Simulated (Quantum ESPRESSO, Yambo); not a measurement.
# A GW chain in Yambo: Diamond (Fd-3m, 2 atoms a cell), part 2 of 2

How does a plane-wave GW calculation on Diamond (Fd-3m, 2 atoms a cell) run from the first input to the gap?

Quantum ESPRESSO 7.5 and Yambo 5.3.0; PBE and many-body steps on it, plane waves. Known limits of the many-body steps: not at the basis limit.

So far. Step 3 (Bands along the symmetry lines): The gap is 4.190 eV, −0.039 eV from the run before at this level. Step 4 (Empty states on the mesh, 8×8×8 mesh, 76 bands): On this mesh the gap is 4.190 eV.

**5. Conversion and set-up**

This step: Yambo 5.3.0; conversion and set-up on PBE, plane waves, norm-conserving pseudopotentials.

The states are converted to the many-body program's format and the q mesh is built.

Command:

```bash
$ (cd o/x.save; p2y > p2y.log; mv SAVE ../..); yambo > setup.log
```

What it wrote:

```text
 Yambo, version 5.3.0

 [02] CORE Variables Setup
 =========================

  [02.01] Unit cells
  ==================

  Cell kind             :  FCC
  Atoms in the cell     :  C
  number of C  atoms    :  2

  List of atomic masses
  Mass of C     :  12.01100

  List of atomic coordinates    : [cc]
  C1       :  0.000000  0.000000  0.000000  order 1
  C2       :  1.685040  1.685040  1.685040  order 2

  Alat factors          :  3.370081  3.370081  3.370081 [a.u.]
  Direct lattice volume :  76.55102 [a.u.]
  Direct lattice vectors:  A[ 1 ]  A[ 2 ]  A[ 3 ]
   A[ 1 ]: -0.000000  1.000000  1.000000  [iru]
  -0.000000  3.370081  3.370081  [cc]
   A[ 2 ]:  1.000000 -0.000000  1.000000  [iru]
   3.370081 -0.000000  3.370081  [cc]
   A[ 3 ]:  1.000000  1.000000  0.000000  [iru]
   3.370081  3.370081  0.000000  [cc]

  Recip. lattice volume :  3.240325 [a.u.]
  Recip. lattice vectors:  B[ 1 ]  B[ 2 ]  B[ 3 ]
   B[ 1 ]: -0.500000  0.500000  0.500000  [iku]
  -0.932201  0.932201  0.932201  [cc]
   B[ 2 ]:  0.500000 -0.500000  0.500000  [iku]
   0.932201 -0.932201  0.932201  [cc]
   B[ 3 ]:  0.500000  0.500000 -0.500000  [iku]
   0.932201  0.932201 -0.932201  [cc]

  [02.02] Symmetries
  ==================

  Inversion symmetry    : yes
  Spatial inversion     : no
  Inversion index       :  25
  K-space Time-reversal : yes
  Magnetic symmetries   : no
  Time-reversal derived K-space symmetries:   25   48
  Group table correct   : yes
  Symmetries units      :  [cc]

   [S  1]:   1.0000     -0.26553E-16 -0.26553E-16 -0.26553E-16   1.0000      0.26553E-16  0.26553E-16  0.26553E-16   1.0000
   [S  2]:  -1.0000      0.26553E-16 -0.26553E-16  0.26553E-16  -1.0000      0.26553E-16 -0.26553E-16 -0.26553E-16   1.0000
   [S  3]:  -1.0000     -0.26553E-16  0.26553E-16  0.26553E-16   1.0000     -0.26553E-16 -0.26553E-16  0.26553E-16  -1.0000
[...]
[S  9]: -0.26553E-16   1.0000     -0.26553E-16  0.26553E-16 -0.26553E-16   1.0000       1.0000      0.26553E-16  0.26553E-16
   [S 10]: -0.26553E-16  -1.0000      0.26553E-16  0.26553E-16  0.26553E-16  -1.0000       1.0000     -0.26553E-16 -0.26553E-16
     [... 36 further rows ...]
   [S*47]:   1.0000     -0.26553E-16  0.26553E-16 -0.26553E-16  0.26553E-16  -1.0000      0.26553E-16   1.0000     -0.26553E-16
   [S*48]:   1.0000      0.26553E-16 -0.26553E-16 -0.26553E-16 -0.26553E-16   1.0000      0.26553E-16  -1.0000      0.26553E-16

  [02.03] Reciprocal space
  ========================

  nG shells         :  117
  nG charge         :   6615
  nG WFs            :  1182
  nC WFs            :   869
  G-vecs. in first 11 shells:  [ Number ]
     1    9   15   27   51   59   65   89  113
   137  169
  ...
  Shell energy in first 11 shells:  [ mHa ]
    0.00000      1303.50      1738.00      3475.99      4779.49      5213.99      6951.99      8255.49      8689.99
    10428.0      11731.5
  ...

  [02.04] K-grid lattice
[...]
WF components:   825
  [... 14 further k-points ...]
  K [29]         [rlu]:  0.250000 -0.500000 -0.250000
         WF components:   792

  [02.05] Energies & Occupations
  ==============================

  [X] === General ===
  [X] Electronic Temperature                        :  0.000000  0.000000 [eV K]
  [X] Bosonic    Temperature                        :  0.000000  0.000000 [eV K]
  [X] Finite Temperature mode                       : no
  [X] El. density                                   :  0.70524E+24 [cm-3]
  [X] Fermi Level                                   :  13.35851 [eV]

  [X] === Gaps and Widths ===
  [X] Conduction Band Min                           :  4.190041 [eV]
  [X] Valence Band Max                              :  0.000000 [eV]
  [X] Filled Bands                                  :   4
  [X] Empty Bands                                   :    5   76
  [X] Direct Gap                                    :  5.625541 [eV]
  [X] Direct Gap localized at k                     :  1
  [X] Indirect Gap                                  :  4.190041 [eV]
  [X] Indirect Gap between kpts                     :   1  18
  [X] Last valence band width                       :  8.331933 [eV]
  [X] 1st conduction band width                     :  6.494492 [eV]

  E @ K [ 1]:  [eV]
   -21.489     -0.41842E-09 -0.22897E-09   0.0000       5.6255       5.6255       5.6255       13.329
  occ @ K [ 1]
   2.000000  2.000000  2.000000  2.000000  0.000000  0.000000  0.000000  0.000000
  E @ K [ 2]:  [eV]
  -21.05697  -2.41453  -0.65301  -0.65301   6.48508   6.48508   6.91368  13.69632
  occ @ K [ 2]
[...]
E @ K [ 3]:  [eV]
[...]
occ @ K [ 3]
[...]
E @ K [ 8]:  [eV]
[...]
occ @ K [ 8]
[...]
E @ K [ 9]:  [eV]
[...]
occ @ K [ 9]
[...]
E @ K [10]:  [eV]
[...]
occ @ K [10]
[...]
E @ K [11]:  [eV]
[...]
occ @ K [11]
[...]
E @ K [12]:  [eV]
[...]
occ @ K [12]
[...]
E @ K [13]:  [eV]
[...]
occ @ K [13]
[...]
E @ K [14]:  [eV]
[...]
occ @ K [14]
[...]
[... 14 further k-points ...]
  E @ K [29]:  [eV]
  -11.98541 -11.98541  -8.33193  -8.33193  10.68453  10.68453  12.35461  12.35461
  occ @ K [29]
   2.000000  2.000000  2.000000  2.000000  0.000000  0.000000  0.000000  0.000000

 [03] Transferred momenta grid and indexing
 ==========================================

 IBZ Q-points                                      :  29
 BZ  Q-points                                      :   512

 K/Q-points units:
 rlu = crystal or reduced units; cc = cartesian coordinates; iku = interal k-units

 Q [ 1]         [rlu]:  0.000000  0.000000  0.000000
 Q [ 2]         [rlu]: -0.21107E-16 -0.21107E-16  0.12500
 Q [ 3]         [rlu]:  0.24465E-17  0.24465E-17  0.25000
[...]
Q [ 8]         [rlu]:  0.24465E-17  0.12500      0.37500
 Q [ 9]         [rlu]:  0.26352E-18  0.12500      0.50000
 Q [10]         [rlu]:  0.84430E-16  0.12500     -0.37500
     [... 17 further rows ...]
 Q [28]         [rlu]:  0.125000 -0.500000 -0.375000
 Q [29]         [rlu]:  0.250000 -0.500000 -0.250000

  [03.01] X indexes
  =================

   [03.01.01] Sigma indexes
   ========================

 [06] Game Over & Game summary
```

**6. Screening and self-energy, 8×8×8 mesh, 76 bands, screening to 217.7 eV**

Now the one-shot GW correction: screening in the RPA, then the self-energy of the levels asked for.

This step: G0W0 on PBE, plane waves, norm-conserving pseudopotentials.

Contents of gw3.in:

```
HF_and_locXC
gw0
dyson
ppa
em1d
rim_cut
RandQpts= 1000000
RandGvec= 1 RL
EXXRLvcs= 74 Ry
VXCRLvcs= 296 Ry
Chimod= "HARTREE"
% BndsRnXp
 1 | 76 |
%
NGsBlkXp= 16 Ry
% LongDrXp
 1 | 1 | 1 |
%
% GbndRnge
 1 | 76 |
%
DysSolver= "n"
ExtendOut
PPAPntXp= 27.21138 eV
% QPkrange
 1 | 1 | 3 | 6 |
 18 | 18 | 3 | 6 |
%
```

Command:

```bash
$ OMP_NUM_THREADS=1 mpirun -n 4 yambo -F gw3.in -J gw3 -C gw3 > gw3.log
```

What it wrote:

```text
 Yambo, version 5.3.0

 [02] CORE Variables Setup
 =========================

  [... cell, symmetries and grids as in the set-up ...]

  [02.05] Energies & Occupations
  ==============================

  [X] === General ===
  [X] Electronic Temperature                        :  0.000000  0.000000 [eV K]
  [X] Bosonic    Temperature                        :  0.000000  0.000000 [eV K]
  [X] Finite Temperature mode                       : no
  [X] El. density                                   :  0.70524E+24 [cm-3]
  [X] Fermi Level                                   :  13.35851 [eV]

  [X] === Gaps and Widths ===
  [X] Conduction Band Min                           :  4.190041 [eV]
  [X] Valence Band Max                              :  0.000000 [eV]
  [X] Filled Bands                                  :   4
  [X] Empty Bands                                   :    5   76
  [X] Direct Gap                                    :  5.625541 [eV]
  [X] Direct Gap localized at k                     :  1
  [X] Indirect Gap                                  :  4.190041 [eV]
  [X] Indirect Gap between kpts                     :   1  18
  [X] Last valence band width                       :  8.331933 [eV]
  [X] 1st conduction band width                     :  6.494492 [eV]

 [03] Transferred momenta grid and indexing
 ==========================================

 IBZ Q-points                                      :  29
 BZ  Q-points                                      :   512

 K/Q-points units:
 rlu = crystal or reduced units; cc = cartesian coordinates; iku = interal k-units

 Q [ 1]         [rlu]:  0.000000  0.000000  0.000000
 Q [ 2]         [rlu]: -0.21107E-16 -0.21107E-16  0.12500
 Q [ 3]         [rlu]:  0.24465E-17  0.24465E-17  0.25000
 Q [ 4]         [rlu]: -0.17551E-17 -0.17551E-17  0.37500
 Q [ 5]         [rlu]:  0.84430E-16  0.84430E-16 -0.50000
 Q [ 6]         [rlu]: -0.73783E-17  0.12500      0.12500
 Q [ 7]         [rlu]: -0.62203E-17  0.12500      0.25000
 Q [ 8]         [rlu]:  0.24465E-17  0.12500      0.37500
 Q [ 9]         [rlu]:  0.26352E-18  0.12500      0.50000
 Q [10]         [rlu]:  0.84430E-16  0.12500     -0.37500
     [... 17 further rows ...]
 Q [28]         [rlu]:  0.125000 -0.500000 -0.375000
 Q [29]         [rlu]:  0.250000 -0.500000 -0.250000

 [04] Coloumb potential Random Integration (RIM)
 ===============================================

  [04.01] RIM initialization
  ==========================

  * Diagonal components only detected *

  8 x (sBL volume)        :  0.050630 [a.u.]
  sBZ random points       :  1000000
  Points outside the sBZ  :   7999624
  RL volume               :  3.240325 [a.u.]
  Integrated volume       :  3.240478 [a.u.]

  [04.02] RIM integrals
  =====================

  Gamma point sphere radius             :  0.067105 [a.u.]
  Points outside the sphere             :   799635
  [Int_sBZ(q=0) 1/q^2]*(Vol_sBZ)^(-1/3) =:  7.763403
                                 should be <:  7.795600

  Summary of Coulomb integrals for non-metallic bands |Q|[au] RIM/Bare

  Q [1] 0.100000E-4 0.995870 * Q [2] 0.201827 1.065375
  Q [6] 0.233050 1.063960 * Q [12] 0.329583 1.025361
  Q [7] 0.386470 1.019334 * Q [3] 0.403655 1.016906
  Q [13] 0.466100 1.013461 * Q [11] 0.507921 1.010271
  Q [22] 0.521116 1.010384 * Q [8] 0.570854 1.008637
  Q [4] 0.605482 1.007625 * Q [14] 0.605482 1.007811
  Q [17] 0.659166 1.006086 * Q [23] 0.689372 1.005926
  Q [10] 0.699151 1.005340 * Q [18] 0.699151 1.005850
  Q [25] 0.736970 1.005219 * Q [9] 0.764106 1.004858
  Q [15] 0.772940 1.004778 * Q [5] 0.807310 1.003970
  Q [19] 0.832156 1.004142 * Q [16] 0.832156 1.003775
  Q [27] 0.840275 1.003715 * Q [24] 0.871994 1.003414
  Q [26] 0.895046 1.003562 * Q [21] 0.932201 1.003087
  Q [28] 0.960891 1.002912 * Q [20] 0.988748 1.002677
  Q [29] 1.042232 1.002479

 [05] Dipoles
 ============

  [05.01] Setup: observables and procedures
  =========================================

 [06] Dynamic Dielectric Matrix (PPA)
 ====================================

 [WR./gw3//ndb.pp]---------------------------------------------------------------
  Brillouin Zone Q/K grids (IBZ/BZ)                :    29   512    29   512
  RL vectors                                       :  1211 [WF]
  Coulomb cutoff potential                         : none
  Electronic Temperature                           :  0.000000 [K]
  Bosonic    Temperature                           :  0.000000 [K]
  PPA    diel. fun.  energies                      : Perdew, Burke & Ernzerhof(X)+Perdew, Burke & Ernzerhof(C)
  wavefunctions                                    : Perdew, Burke & Ernzerhof(X)+Perdew, Burke & Ernzerhof(C)
  Global Gauge                                     : length
  X matrix size                                    :   89
  X band range                                     :    1   76
  X e/h energy range                               : -1.000000 -1.000000 [eV]
  X Time ordering                                  : R
  X Hxc Kernel                                     : HARTREE
  X Drude frequency                                :  0.000000  0.000000
  X poles                                          :  100.0000 [o/o]
  RL vectors in the sum                            :  1211
  [r,Vnl] included                                 : yes
  Field direction                                  :  0.577350E-5  0.577350E-5  0.577350E-5
  BZ energy Double Grid                            : no
  BZ energy DbGd points                            : 0
  BZ Q point size factor                           : -1.000000
  X Optical Averaged directions                    : none

 [07] Local Exchange-Correlation + Non-Local Fock
 ================================================

 [VXC] Plane waves :   6615
 [EXS] Plane waves :   893

 QP @ state[ 1 ] K range:  1  1
 QP @ state[ 1 ] b range:   3   6
 QP @ state[ 2 ] K range:  18  18
 QP @ state[ 2 ] b range:   3   6

 [xc] Functional : Perdew, Burke & Ernzerhof(X)+Perdew, Burke & Ernzerhof(C)
 [xc] LIBXC used to calculate xc functional
  PP Number of Atomic Species                      :  1
  NLCC RL compoments                               :   6615
  PP Number of Atomic Species                      :  1
  NLCC RL compoments                               :   6615

 [xc] E_xc :  -3.558532 [Ha]
      E_xc :  -7.117063 [Ry]

  Local XC kind (lXC) : Perdew, Burke & Ernzerhof(X)+Perdew, Burke & Ernzerhof(C)
  Non-Local XC kind (nlXC) : Hartree-Fock

  Corrections @ K [1] :  [eV]
 <3|nlXC|3> = -19.19680 -0.96837E-17 <3|lXC|3> = -16.96249  0.94408E-16
 <4|nlXC|4> = -19.19680  0.12451E-16 <4|lXC|4> = -16.96249  0.000000
 <5|nlXC|5> = -9.589921 -0.60631E-17 <5|lXC|5> = -15.64309  0.56645E-15
 <6|nlXC|6> = -9.589921  0.42564E-18 <6|lXC|6> = -15.64309 -0.11801E-16

  Corrections @ K [18] :  [eV]
 <3|nlXC|3> = -20.40508  0.50683E-17 <3|lXC|3> = -15.96855  0.16521E-15
 <4|nlXC|4> = -20.40512  0.73321E-17 <4|lXC|4> = -15.96855 -0.47204E-16
 <5|nlXC|5> = -8.709005  0.24042E-17 <5|lXC|5> = -14.09411 -0.18882E-15
 <6|nlXC|6> = -7.330674  0.32757E-17 <6|lXC|6> = -13.23823  0.18882E-15

 [08] Dyson equation: Newton solver
 ==================================

  [08.01] G0W0 (W PPA)
  ====================

  [  GW  ] Bands range     :    1   76
  [GW/PPA] G damping       :  0.100000 [eV]

  QP @ state[ 1 ] K range:  1  1
  QP @ state[ 1 ] b range:   3   6
  QP @ state[ 2 ] K range:  18  18
  QP @ state[ 2 ] b range:   3   6

   Sc/G bands                                       :    1   76
   Sc/G damping                                     :  0.100000 ev
   Sc bands terminator                              : no
   Sx RL components                                 :   893

   QP @ state[ 1 ] K range                          :  1  1
   QP @ state[ 1 ] b range                          :   3   6
   QP @ state[ 2 ] K range                          :  18  18
   QP @ state[ 2 ] b range                          :   3   6
   GF energies kind                                 : Perdew, Burke & Ernzerhof(X)+Perdew, Burke & Ernzerhof(C)
   GF WF`s kind                                     : Perdew, Burke & Ernzerhof(X)+Perdew, Burke & Ernzerhof(C)
   Xs energies kind                                 : Perdew, Burke & Ernzerhof(X)+Perdew, Burke & Ernzerhof(C)
   Xs WF`s kind                                     : Perdew, Burke & Ernzerhof(X)+Perdew, Burke & Ernzerhof(C)

 [11] Game Over & Game summary
```

This step gave:

| Item | Value |
| --- | --- |
| G0W0 gap on the points computed | 5.446 eV |
| starting gap on the mesh | 4.190 eV |
| k of the valence top | 0, 0, 0 |
| k of the conduction bottom | 0, 0.375, 0.375 |
| least direct G0W0 gap on the computed points | 7.366 eV |
| Z at the valence top | 0.8309 |
| Z at the conduction bottom | 0.8412 |

The gap on the mesh goes from 4.19 eV to 5.45 eV, a correction of +1.26 eV. The start differs from the 4.23 eV found before because the two sample other k points.

Limits: finite bands, cutoff and mesh. v1 is the top filled band, c1 the lowest empty one. Levels before and after the correction, in eV, zero at the valence-band top of each column:

|  | conduction bottom | valence top |
| --- | --- | --- |
| Kohn-Sham | 4.19 | 0.00 |
| G0W0 | 5.45 | 0.00 |

|  | level | energy (eV) |
| --- | --- | --- |
| Kohn-Sham | Γ v2-v1 | 0.000 |
| Kohn-Sham | Γ c1-c2 | 5.626 |
| Kohn-Sham | (0 0.375 0.375) v2-v1 | -5.754 |
| Kohn-Sham | (0 0.375 0.375) c1 | 4.190 |
| Kohn-Sham | (0 0.375 0.375) c2 | 6.803 |
| G0W0 | Γ v2-v1 | 0.000 |
| G0W0 | Γ c1-c2 | 7.366 |
| G0W0 | (0 0.375 0.375) v2-v1 | -6.130 |
| G0W0 | (0 0.375 0.375) c1 | 5.446 |
| G0W0 | (0 0.375 0.375) c2 | 8.041 |

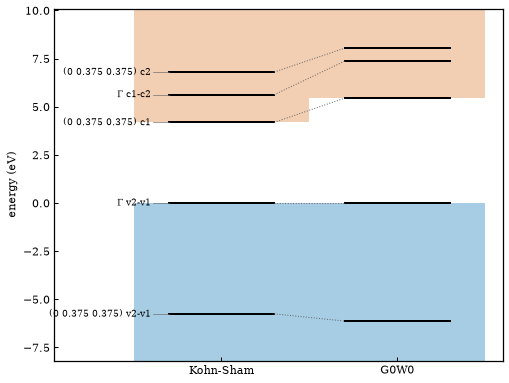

Levels before and after the correction. Shaded: valence and conduction bands.

**7. Where the time went**

Times are wall times on the hardware named with each run, good to a factor of about two.

| step | time | memory (GiB) |
| --- | --- | --- |
| ground state | 2.1 s | 0.17 |
| bands along the symmetry lines | 1.2 s | 0.05 |
| empty states on the mesh | 4.2 s | 0.18 |

**8. Results**

| Item | Value |
| --- | --- |
| PBE gap | 4.19 eV, indirect |
| G0W0 gap on the mesh | 5.45 eV |
| GW settings | 8×8×8 mesh, 76 bands, screening to 217.7 eV, Godby-Needs plasmon pole |
| known limits | not at the basis limit |

G0W0 moves the gap on the mesh from 4.19 eV to 5.45 eV (+1.26 eV), with Z of 0.83 and 0.84 at the edges. Only 2 of the mesh's irreducible points were corrected, so a valley elsewhere could overtake. The dearest step here is «screening and self-energy». Against experiment, by G0W0@PBE: the gap of 5.45 eV lies −0.02 eV from the measured 5.47 eV (kind not stated, quoted 2024); the gap of 5.45 eV lies −0.05 eV from the measured 5.5 eV (kind not stated, quoted 2019). The calculation has static nuclei and no excitons; a measured gap holds zero-point and thermal motion, which mostly lowers it. Bands and cutoff are finite, so the gap is not at the basis limit. The miss can reach some tenths of an eV and take either sign; the mesh is an error of its own. In the G0W0 run levels were corrected at 2 k points alone, so a gap called «on the mesh» is the least over those, and an edge elsewhere would be missed.

[Paths, hosts, dates, memory and timing lines, banners, echoed tables and standing remarks are left out of the program output.]

[Logs are printed without paths, hosts, clocks, repeated set-up lines and the standing remarks that a program may print on its own settings, such as how far it seeks lower states.]

[Runs of the session that timed out or met a known fault of the program may be left out.]

[Hosts, paths, dates, database ids (printed as entryN), source tags and the programs' standing remarks are cut or masked in the printed files.]
